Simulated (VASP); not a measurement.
# YPt: electron bands, by element

YPt, orthorhombic, space group Pnma (No. 62); a = 6.853 Å, b = 4.390 Å and c = 5.400 Å. Calculated in VASP with the PBEsol functional (5 × 7 × 6 k-points). The size of the dots shows how much of each state lies on each element, as shares of the weight projected on atoms.

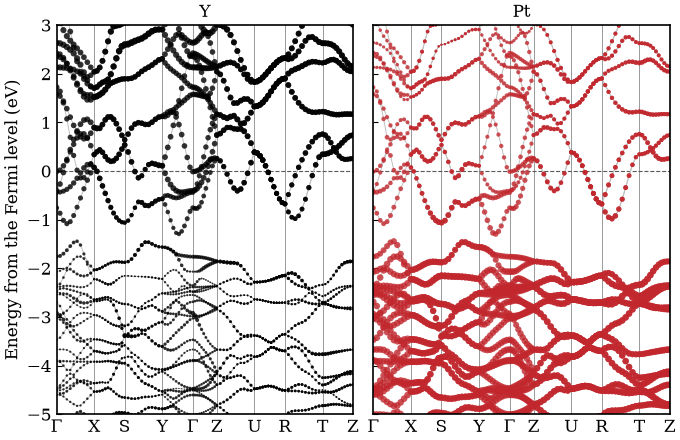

Within 0.3 eV of the Fermi level the states on these lines have 58 % of their weight on Y and 42 % on Pt. The run leaves out spin–orbit coupling, which for Pt splits and shifts bands noticeably. The run says nothing on whether this crystal structure is the stable one.

Cost of the run (VASP, SCF and bands, PBEsol, YPt, 8 atoms, k-mesh 5×7×6, cutoff 400 eV): 84 s of wall time on 8 MPI ranks of Intel Xeon 6975P-C (Granite Rapids), shared host.
